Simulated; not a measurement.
# GeH₅ (doublet): correlated methods under varied settings at distance Ge1–H5 along a hydrogen transfer = 1.534 Å

What do other methods and options give for GeH₅ (doublet) at this geometry, and how long do they take?

Computed with an electronic-structure code, Gaussian basis. Level: the settings change from run to run.

10 further runs of the same task are left out: 2 for a mislabelled method, 5 that didn't finish, 3 set aside as unsound or not needed.

## (1) The system

The geometry derives from fragments relaxed apart (PBE0/def2-TZVP) and kept rigid, so it is no stationary point. A hydrogen atom is moved between rigid fragments. No spin-orbit coupling is included. The filled d shell of Ge may be among the frozen orbitals whatever the setting's name suggests; the logs give the count.

6 atoms, charge 0, spin multiplicity 2.

Atoms are counted from 1 here; the program's logs count them from 0.

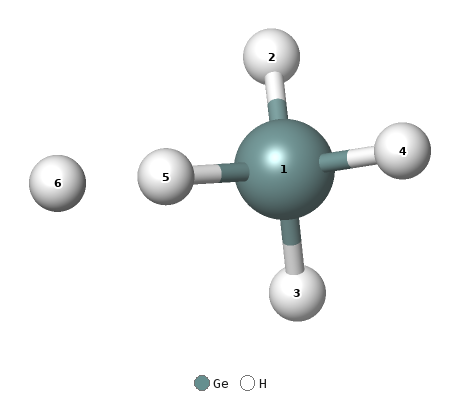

The geometry (germanium teal, hydrogen white); atoms are numbered from 1 in the order of the file.

## (2) CASSCF(1,3)/STO-3G

File in.yaml:

```yaml
crystal:
  periodic: [false, false, false]
  atoms:
    - {symbol: Ge, position_ang: [-0.038122, 0.000000, 0.000000]}
    - {symbol: H, position_ang: [-0.549572, 1.446599, 0.000000]}
    - {symbol: H, position_ang: [-0.549572, -0.723300, 1.252791]}
    - {symbol: H, position_ang: [-0.549572, -0.723299, -1.252792]}
    - {symbol: H, position_ang: [1.496227, 0.000000, 0.000000]}
    - {symbol: H, position_ang: [2.899878, 0.000000, 0.000000]}
basis:
  gaussian: {orbitals: STO-3G}
magnetization: {spin_polarized: false, initial_magnetization: 1}
correlation: {active_space: {window: {electrons: 1, orbitals: 3}}}
accuracy: high
```

Run with:

```
$ dft run in.yaml --threads 1 --pin off --events-out ev --progress --plain --max-ram 2393MiB
```

Standard output:

```text
Functional definition: HF
  name "HF"
  cite "Fock, Z. Phys. 61, 126 (1930) doi:10.1007/BF01340294"
  parent pbe
  exchange = exact_x
  correlation = 0
310 factors; integrals over basis functions are off by at most 4.9e-9 eV
mean field evaluation 1: about -55905.4617 eV, gradient 7.7e0 eV
mean field evaluation 2: about -55905.4779 eV, gradient 7.6e0 eV
mean field evaluation 4: about -55906.5120 eV, gradient 5.6e-1 eV
mean field evaluation 8: about -55906.5117 eV, gradient 4.9e-4 eV
mean field -55906.51165919 eV, -2054.5264086804 hartree, gradient 2.7e-8 eV, S^2 0.750000; 0 other end points of the search recorded, 0 dependent functions left out
reference -55906.51165919 eV, -2054.5264086804 hartree; 19, 18 occupied and 4, 5 virtual orbitals, 310 factors
state -55906.51165919 eV, -2054.5264086804 hartree
Total energy: -55906.51165919 eV, -2054.5264086804 hartree
```

It took 0.27 s on 1 thread of Arm Neoverse V1, shared host.

From the report: 3 determinants; active occupations 1.00, 0.00, 0.00. With so small a space the active step adds no correlation: the energy is the mean field's.

## (3) MP2 on UHF/6-31G*

in.yaml: that of step 2 with these lines changed.

```diff
@@ -10,5 +10,5 @@
 basis:
-  gaussian: {orbitals: STO-3G}
-magnetization: {spin_polarized: false, initial_magnetization: 1}
-correlation: {active_space: {window: {electrons: 1, orbitals: 3}}}
-accuracy: high
+  gaussian: {orbitals: "6-31G*", fitting: {mean_field: def2-universal-jkfit}}
+magnetization: {spin_polarized: true, initial_magnetization: 1}
+correlation: {method: mp2, electrons: outside_noble_gas}
+scf: {lower_state_search: full}
```

Same command.

Standard output:

```text
Functional definition: HF
  name "HF"
  cite "Fock, Z. Phys. 61, 126 (1930) doi:10.1007/BF01340294"
  parent pbe
  exchange = exact_x
  correlation = 0
356 factors; integrals over basis functions are off by at most 1.3e-1 eV
mean field evaluation 1: about -56540.4735 eV, gradient 8.1e0 eV
mean field evaluation 2: about -56541.3341 eV, gradient 3.6e0 eV
mean field evaluation 4: about -56541.5568 eV, gradient 5.9e-1 eV
mean field evaluation 8: about -56541.0712 eV, gradient 6.6e0 eV
mean field evaluation 16: about -56537.2287 eV, gradient 9.9e0 eV
mean field -56541.56480492 eV, -2077.8641813316 hartree, gradient 1.4e-6 eV, S^2 0.757440; 2 other end points of the search recorded, 0 dependent functions left out
14 core orbitals not correlated: weight in the atoms' cores, before any rotation towards them, 0.999 or more for the frozen orbitals, at most 0.000 for the correlated occupied ones
reference -56541.56480492 eV, -2077.8641813316 hartree; 5, 4 occupied and 26, 27 virtual orbitals, 356 factors
second order -2.31803091 eV of doubles, -0.00000000 eV of singles
Total energy: -56543.88283583 eV, -2077.9493673965 hartree
```

Wall time 0.55 s (1 thread of Arm Neoverse V1, shared host).

From the report: ⟨S²⟩ of the determinant 0.757 (pure doublet: 0.75).

## (4) NEVPT2(3,6)/cc-pVDZ

in.yaml: that of step 3 with these lines changed.

```diff
@@ -10,5 +10,5 @@
 basis:
-  gaussian: {orbitals: "6-31G*", fitting: {mean_field: def2-universal-jkfit}}
-magnetization: {spin_polarized: true, initial_magnetization: 1}
-correlation: {method: mp2, electrons: outside_noble_gas}
+  gaussian: {orbitals: cc-pVDZ}
+magnetization: {spin_polarized: false, initial_magnetization: 1}
+correlation: {method: sc_nevpt2, electrons: outside_noble_gas, active_space: {window: {electrons: 3, orbitals: 6}}}
 scf: {lower_state_search: full}
```

Same command.

Standard output:

```text
Functional definition: HF
  name "HF"
  cite "Fock, Z. Phys. 61, 126 (1930) doi:10.1007/BF01340294"
  parent pbe
  exchange = exact_x
  correlation = 0
543 factors; integrals over basis functions are off by at most 1.9e-3 eV
mean field evaluation 1: about -56547.5647 eV, gradient 9.9e0 eV
mean field evaluation 2: about -56547.5744 eV, gradient 9.9e0 eV
mean field evaluation 4: about -56548.6991 eV, gradient 1.1e0 eV
mean field evaluation 8: about -56548.7158 eV, gradient 3.7e-5 eV
mean field evaluation 16: about -56542.1421 eV, gradient 2.7e1 eV
mean field evaluation 32: about -56548.6969 eV, gradient 6.5e-1 eV
mean field -56548.71578722 eV, -2078.1269750840 hartree, gradient 8.9e-7 eV, S^2 0.750000; 3 other end points of the search recorded, 0 dependent functions left out
reference -56548.71578722 eV, -2078.1269750840 hartree; 19, 18 occupied and 33, 34 virtual orbitals, 543 factors
state -56549.50784993 eV, -2078.1560828517 hartree
state -56549.50784993 eV, -2078.1560828517 hartree; corrected -56551.92649901 eV, -2078.2449665661 hartree
state -56549.47696025 eV, -2078.1549476769 hartree
state -56549.47696025 eV, -2078.1549476769 hartree; corrected -56551.90273930 eV, -2078.2440934130 hartree
state -56549.50784993 eV, -2078.1560828517 hartree; corrected -56551.92649901 eV, -2078.2449665661 hartree
Total energy: -56551.92649901 eV, -2078.2449665661 hartree
```

Wall time 3 s (1 thread of Arm Neoverse V1, shared host).

From the report: 55 determinants; active occupations 1.97, 1.00, 0.02, 0.00, 0.00, 0.00.

## (5) MP2 on ROHF/cc-pVDZ

in.yaml: that of step 4 with these lines changed.

```diff
@@ -12,3 +12,3 @@
 magnetization: {spin_polarized: false, initial_magnetization: 1}
-correlation: {method: sc_nevpt2, electrons: outside_noble_gas, active_space: {window: {electrons: 3, orbitals: 6}}}
-scf: {lower_state_search: full}
+correlation: {method: mp2, electrons: valence}
+accuracy: high
```

The command is unchanged.

Standard output:

```text
Functional definition: HF
  name "HF"
  cite "Fock, Z. Phys. 61, 126 (1930) doi:10.1007/BF01340294"
  parent pbe
  exchange = exact_x
  correlation = 0
1142 factors; integrals over basis functions are off by at most 4.6e-9 eV
mean field evaluation 1: about -56547.5577 eV, gradient 9.9e0 eV
mean field evaluation 2: about -56547.5744 eV, gradient 9.9e0 eV
mean field evaluation 4: about -56548.6993 eV, gradient 1.1e0 eV
mean field evaluation 8: about -56548.7159 eV, gradient 3.8e-5 eV
mean field -56548.71590997 eV, -2078.1269795950 hartree, gradient 1.5e-8 eV, S^2 0.750000; 0 other end points of the search recorded, 0 dependent functions left out
mean field evaluation 16: about -56547.5924 eV, gradient 8.2e0 eV
9 core orbitals not correlated: weight in the atoms' cores, before any rotation towards them, 1.000 or more for the frozen orbitals, at most 0.000 for the correlated occupied ones
reference -56548.71590997 eV, -2078.1269795950 hartree; 10, 9 occupied and 33, 34 virtual orbitals, 1142 factors
second order -3.75922323 eV of doubles, -0.02684084 eV of singles
Total energy: -56552.50197404 eV, -2078.2661148833 hartree
```

It took 1.5 s on 1 thread of Arm Neoverse V1, shared host.

## (6) CCSD(T) on UHF/cc-pVDZ

in.yaml: that of step 5 with these lines changed.

```diff
@@ -11,4 +11,4 @@
   gaussian: {orbitals: cc-pVDZ}
-magnetization: {spin_polarized: false, initial_magnetization: 1}
-correlation: {method: mp2, electrons: valence}
+magnetization: {spin_polarized: true, initial_magnetization: 1}
+correlation: {method: ccsd_t, electrons: outside_noble_gas}
 accuracy: high
```

The command is unchanged.

Standard output:

```text
Functional definition: HF
  name "HF"
  cite "Fock, Z. Phys. 61, 126 (1930) doi:10.1007/BF01340294"
  parent pbe
  exchange = exact_x
  correlation = 0
1142 factors; integrals over basis functions are off by at most 4.6e-9 eV
mean field evaluation 1: about -56547.5758 eV, gradient 8.2e0 eV
mean field evaluation 2: about -56547.5924 eV, gradient 8.2e0 eV
mean field evaluation 4: about -56548.7305 eV, gradient 1.2e0 eV
mean field evaluation 8: about -56548.7660 eV, gradient 1.0e-3 eV
mean field evaluation 16: about -56548.7095 eV, gradient 1.2e0 eV
mean field -56548.76603775 eV, -2078.1288217572 hartree, gradient 3.1e-8 eV, S^2 0.757740; 0 other end points of the search recorded, 0 dependent functions left out
14 core orbitals not correlated: weight in the atoms' cores, before any rotation towards them, 0.999 or more for the frozen orbitals, at most 0.000 for the correlated occupied ones
reference -56548.76603775 eV, -2078.1288217572 hartree; 5, 4 occupied and 33, 34 virtual orbitals, 1142 factors
second order -3.17135786 eV of doubles, -0.00000000 eV of singles
cycle   1  -3.78651024 eV  change   -6.2e-1 eV  update   5.6e-2
cycle   2  -4.01205138 eV  change   -2.3e-1 eV  update   2.1e-2
cycle   3  -4.02123231 eV  change   -9.2e-3 eV  update   6.3e-3
cycle   4  -4.02202424 eV  change   -7.9e-4 eV  update   2.8e-3
cycle   5  -4.02241677 eV  change   -3.9e-4 eV  update   1.3e-3
cycle   6  -4.02281416 eV  change   -4.0e-4 eV  update   4.3e-4
cycle   7  -4.02298992 eV  change   -1.8e-4 eV  update   9.1e-5
cycle   8  -4.02297711 eV  change    1.3e-5 eV  update   2.7e-5
cycle   9  -4.02296360 eV  change    1.4e-5 eV  update   1.0e-5
cycle  10  -4.02296623 eV  change   -2.6e-6 eV  update   3.8e-6
cycle  11  -4.02296626 eV  change   -2.8e-8 eV  update   1.3e-6
cycle  12  -4.02296601 eV  change    2.4e-7 eV  update   3.9e-7
cycle  13  -4.02296573 eV  change    2.8e-7 eV  update   1.5e-7
cycle  14  -4.02296576 eV  change   -2.7e-8 eV  update   4.6e-8
cycle  15  -4.02296580 eV  change   -4.0e-8 eV  update   2.0e-8
cycle  16  -4.02296584 eV  change   -3.8e-8 eV  update   5.7e-8
cycle  17  -4.02296586 eV  change   -1.7e-8 eV  update   1.8e-8
cycle  18  -4.02296586 eV  change   -5.7e-9 eV  update   5.0e-9
cycle  19  -4.02296586 eV  change   -1.4e-9 eV  update   1.9e-9
cycle  20  -4.02296586 eV  change  -5.0e-10 eV  update  8.5e-10
perturbative correction -0.07115619 eV, -0.0026149418 hartree
Total energy: -56552.86015981 eV, -2078.2792779677 hartree
```

Wall time 2.7 s (1 thread of Arm Neoverse V1, shared host).

From the report: ⟨S²⟩ of the determinant 0.758 (pure doublet: 0.75); correlation -4.0941 eV; T1 0.012; largest double amplitude 0.03.

## (7) BCCD on UHF/cc-pVDZ

in.yaml: that of step 6 with these lines changed.

```diff
@@ -12,3 +12,3 @@
 magnetization: {spin_polarized: true, initial_magnetization: 1}
-correlation: {method: ccsd_t, electrons: outside_noble_gas}
-accuracy: high
+correlation: {method: bccd, electrons: valence}
+output: {forces: true}
```

Same command.

Standard output:

```text
Functional definition: HF
  name "HF"
  cite "Fock, Z. Phys. 61, 126 (1930) doi:10.1007/BF01340294"
  parent pbe
  exchange = exact_x
  correlation = 0
543 factors; integrals over basis functions are off by at most 1.9e-3 eV
mean field evaluation 1: about -56547.5827 eV, gradient 8.2e0 eV
mean field evaluation 2: about -56547.5924 eV, gradient 8.2e0 eV
mean field evaluation 4: about -56548.7302 eV, gradient 1.2e0 eV
mean field evaluation 8: about -56548.7659 eV, gradient 1.0e-3 eV
mean field evaluation 16: about -56548.7520 eV, gradient 1.8e-1 eV
mean field -56548.76591534 eV, -2078.1288172586 hartree, gradient 2.6e-6 eV, S^2 0.757740; 0 other end points of the search recorded, 0 dependent functions left out
9 core orbitals not correlated: weight in the atoms' cores, before any rotation towards them, 1.000 or more for the frozen orbitals, at most 0.000 for the correlated occupied ones
reference -56548.76591534 eV, -2078.1288172586 hartree; 10, 9 occupied and 33, 34 virtual orbitals, 543 factors
second order -3.74483565 eV of doubles, -0.00000000 eV of singles
cycle   1  -4.33590001 eV  change   -5.9e-1 eV  update   6.0e-2
cycle   2  -4.56513157 eV  change   -2.3e-1 eV  update   2.1e-2
cycle   3  -4.57815309 eV  change   -1.3e-2 eV  update   7.6e-3
cycle   4  -4.57788126 eV  change    2.7e-4 eV  update   3.8e-3
cycle   5  -4.57753868 eV  change    3.4e-4 eV  update   1.7e-3
cycle   6  -4.57793766 eV  change   -4.0e-4 eV  update   5.9e-4
cycle   7  -4.57825457 eV  change   -3.2e-4 eV  update   1.8e-4
cycle   8  -4.57830049 eV  change   -4.6e-5 eV  update   4.6e-5
cycle   9  -4.57827928 eV  change    2.1e-5 eV  update   1.5e-5
cycle  10  -4.57827668 eV  change    2.6e-6 eV  update   5.4e-6
cycle  11  -4.57827516 eV  change    1.5e-6 eV  update   1.9e-6
the calculation of the forces begins
Total energy: -56553.34419050 eV, -2078.2970657675 hartree
Atom 0 at    -0.038122     0.000000     0.000000 Å, force    -0.639794    -0.000000     0.000000 eV/Å
Atom 1 at    -0.549572     1.446599     0.000000 Å, force    -0.005244     0.045354     0.000000 eV/Å
Atom 2 at    -0.549572    -0.723300     1.252791 Å, force    -0.005244    -0.022677     0.039278 eV/Å
Atom 3 at    -0.549572    -0.723299    -1.252792 Å, force    -0.005244    -0.022677    -0.039278 eV/Å
Atom 4 at     1.496227     0.000000     0.000000 Å, force     0.324789    -0.000000    -0.000000 eV/Å
Atom 5 at     2.899878     0.000000     0.000000 Å, force     0.330737     0.000000    -0.000000 eV/Å
Dipole moment:    -0.068916    -0.000000     0.000000 e Å
```

Wall time 7.5 s (1 thread of Arm Neoverse V1, shared host).

From the report: ⟨S²⟩ of the determinant 0.758 (pure doublet: 0.75); correlation -4.5783 eV; largest double amplitude 0.03.

## (8) CCSDT on ROHF/cc-pVDZ

in.yaml: that of step 7 with these lines changed.

```diff
@@ -11,4 +11,4 @@
   gaussian: {orbitals: cc-pVDZ}
-magnetization: {spin_polarized: true, initial_magnetization: 1}
-correlation: {method: bccd, electrons: valence}
+magnetization: {spin_polarized: false, initial_magnetization: 1}
+correlation: {method: ccsdt, electrons: outside_noble_gas}
 output: {forces: true}
```

Same command.

Standard output:

```text
Functional definition: HF
  name "HF"
  cite "Fock, Z. Phys. 61, 126 (1930) doi:10.1007/BF01340294"
  parent pbe
  exchange = exact_x
  correlation = 0
1009 factors; integrals over basis functions are off by at most 2.3e-7 eV
mean field evaluation 1: about -56547.5601 eV, gradient 9.9e0 eV
mean field evaluation 2: about -56547.5748 eV, gradient 9.9e0 eV
mean field evaluation 4: about -56548.6995 eV, gradient 1.1e0 eV
mean field evaluation 8: about -56548.7159 eV, gradient 3.9e-5 eV
mean field evaluation 16: about -56548.7152 eV, gradient 3.1e-1 eV
mean field -56548.71590982 eV, -2078.1269795896 hartree, gradient 1.0e-6 eV, S^2 0.750000; 0 other end points of the search recorded, 0 dependent functions left out
14 core orbitals not correlated: weight in the atoms' cores, before any rotation towards them, 0.999 or more for the frozen orbitals, at most 0.000 for the correlated occupied ones
reference -56548.71590982 eV, -2078.1269795896 hartree; 5, 4 occupied and 33, 34 virtual orbitals, 1009 factors
second order -3.18540575 eV of doubles, -0.02678062 eV of singles
cycle   1  -3.83140598 eV  change   -6.2e-1 eV  update   6.2e-2
cycle   2  -4.13633381 eV  change   -3.0e-1 eV  update   2.6e-2
cycle   3  -4.15685355 eV  change   -2.1e-2 eV  update   9.0e-3
cycle   4  -4.16184687 eV  change   -5.0e-3 eV  update   4.8e-3
cycle   5  -4.16043171 eV  change    1.4e-3 eV  update   1.9e-3
cycle   6  -4.16030646 eV  change    1.3e-4 eV  update   8.1e-4
cycle   7  -4.16110217 eV  change   -8.0e-4 eV  update   2.8e-4
cycle   8  -4.16114327 eV  change   -4.1e-5 eV  update   9.1e-5
cycle   9  -4.16110381 eV  change    3.9e-5 eV  update   4.1e-5
cycle  10  -4.16111000 eV  change   -6.2e-6 eV  update   1.7e-5
cycle  11  -4.16111623 eV  change   -6.2e-6 eV  update   7.1e-6
cycle  12  -4.16111528 eV  change    9.5e-7 eV  update   2.4e-6
cycle  13  -4.16111542 eV  change   -1.4e-7 eV  update   1.3e-6
cycle  14  -4.16111398 eV  change    1.4e-6 eV  update   5.9e-7
cycle  15  -4.16111363 eV  change    3.5e-7 eV  update   2.4e-7
the calculation of the forces begins
Total energy: -56552.87702345 eV, -2078.2798976950 hartree
Atom 0 at    -0.038122     0.000000     0.000000 Å, force    -0.654143    -0.000000    -0.000000 eV/Å
Atom 1 at    -0.549572     1.446599     0.000000 Å, force    -0.048326     0.169528     0.000000 eV/Å
Atom 2 at    -0.549572    -0.723300     1.252791 Å, force    -0.048325    -0.084764     0.146816 eV/Å
Atom 3 at    -0.549572    -0.723299    -1.252792 Å, force    -0.048325    -0.084764    -0.146816 eV/Å
Atom 4 at     1.496227     0.000000     0.000000 Å, force     0.476517     0.000000     0.000000 eV/Å
Atom 5 at     2.899878     0.000000     0.000000 Å, force     0.322602    -0.000000    -0.000000 eV/Å
Dipole moment:    -0.070865    -0.000000     0.000000 e Å
```

Wall time 69 s (1 thread of Arm Neoverse V1, shared host); peak memory 0.85 GiB.

From the report: correlation -4.1611 eV; T1 0.019; largest double amplitude 0.04.

## (9) All runs side by side

Where basis and cores are those of an earlier UCCSDT(Q)/cc-pVDZ run (-56552.8791 eV), and the state is the same kind, the miss against it is given.

```tsv
level	correlated	functions	energy (eV)	from UCCSDT(Q) (meV)	time
CASSCF(1,3)/STO-3G		23	-55906.5117		0.27 s
MP2 on UHF/6-31G*	outside noble gas	45	-56543.8828		0.55 s
NEVPT2(3,6)/cc-pVDZ	outside noble gas	52	-56551.9265	952.6	3 s
MP2 on ROHF/cc-pVDZ	valence	52	-56552.5020		1.5 s
CCSD(T) on UHF/cc-pVDZ	outside noble gas	52	-56552.8602	18.9	2.7 s
BCCD on UHF/cc-pVDZ	valence	52	-56553.3442		7.5 s
CCSDT on ROHF/cc-pVDZ	outside noble gas	52	-56552.8770	2.1	69 s
```

## (10) Results

| quantity | value |
| --- | --- |
| runs | 7 |
| quickest | CASSCF(1,3)/STO-3G, 0.27 s |
| slowest | CCSDT on ROHF/cc-pVDZ, 69 s |

**Reading.** Total energies in different bases, with other cores or another treatment of relativity can't be set against each other. CCSDT on ROHF/cc-pVDZ took 256 times as long as CASSCF(1,3)/STO-3G; the jobs differ in more than the method. Among the correlated runs with a miss given, it spans +2 to +953 meV.
